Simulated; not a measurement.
# Run report: CH₄AlB, single-point calculation

System: CH₄AlB.
Method: RKS r2SCAN-D4/def2-TZVPP.

The geometry comes from this level: PBE0-D4/def2-TZVP.

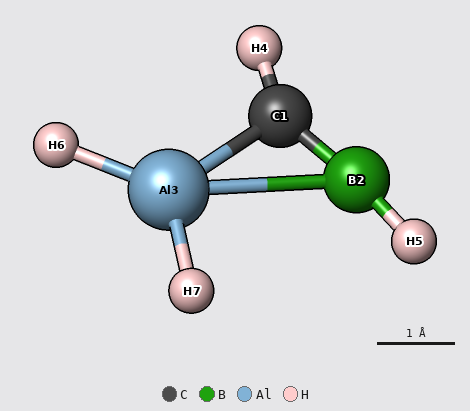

*The structure as given in the input (ball-and-stick view, seen at a tilt; atoms are numbered from 1 in the order of the input). Sticks mark near contacts.*

The input:
```yaml
crystal:
  periodic: [false, false, false]
  atoms:
    - {symbol: C, position_ang: [-0.564907, 0.808418, -0.319815]}
    - {symbol: B, position_ang: [0.185478, 0.416693, -1.374700]}
    - {symbol: Al, position_ang: [0.092884, -0.533773, 0.921591]}
    - {symbol: H, position_ang: [-1.300885, 1.493964, 0.062914]}
    - {symbol: H, position_ang: [0.894664, -0.034809, -2.195444]}
    - {symbol: H, position_ang: [-0.496841, -0.522217, 2.390528]}
    - {symbol: H, position_ang: [1.180466, -1.591729, 0.458811]}
basis:
  gaussian: {orbitals: def2-TZVPP}
hamiltonian: {xc: r2scan, dispersion: d4}
```

Launch command:
```bash
dft run in.yaml --threads 2 --pin off --events-out ev --progress --plain --max-ram 4352MiB
```

The program's output:
```
Functional definition: r2SCAN
  name "r2SCAN"
  cite "Furness, Kaplan, Ning, Perdew & Sun, J. Phys. Chem. Lett. 11, 8208 (2020) doi:10.1021/acs.jpclett.0c02405"
  cite "Furness, Kaplan, Ning, Perdew & Sun, J. Phys. Chem. Lett. 11, 9248 (2020) doi:10.1021/acs.jpclett.0c03077"
  parent r2scan
  parameter k0 = 0.174
  parameter k1 = 0.065
  parameter a1 = 4.9479
  exchange = r2scan_x(k0 = k0, k1 = k1, a1 = a1)
  correlation = r2scan_c
854 factors; their error is unknown
mean field evaluation 1: about -8362.9015 eV, gradient 6.3e1 eV
mean field evaluation 2: about -8341.0830 eV, gradient 9.2e1 eV
mean field evaluation 4: about -8372.2740 eV, gradient 8.9e0 eV
mean field evaluation 8: about -8372.5336 eV, gradient 1.5e-1 eV
mean field evaluation 16: about -8372.5230 eV, gradient 6.6e-5 eV
mean field -8372.52297697 eV, -307.6845443039 hartree, gradient 6.6e-5 eV, S^2 0.000000; 0 other end points of the search recorded, 0 dependent functions left out
reference -8372.52299091 eV, -307.6845448159 hartree; 14, 14 occupied and 146, 146 virtual orbitals, 854 factors
Total energy: -8372.54787257 eV, -307.6854592003 hartree
```

Key numbers:

| quantity | value |
| --- | --- |
| outcome | converged |
| total energy | −8372.5479 eV |
| mean-field energy | −8372.5230 eV |
| dispersion energy | −0.0249 eV |
| SCF solution under orbital rotations | stable |
| hardware | 2 threads of Arm Neoverse V2, 23 GiB of memory available, shared host |
| wall time | 2.6 s (CPU time 4.7 s) |
| peak memory | 0.16 GiB |
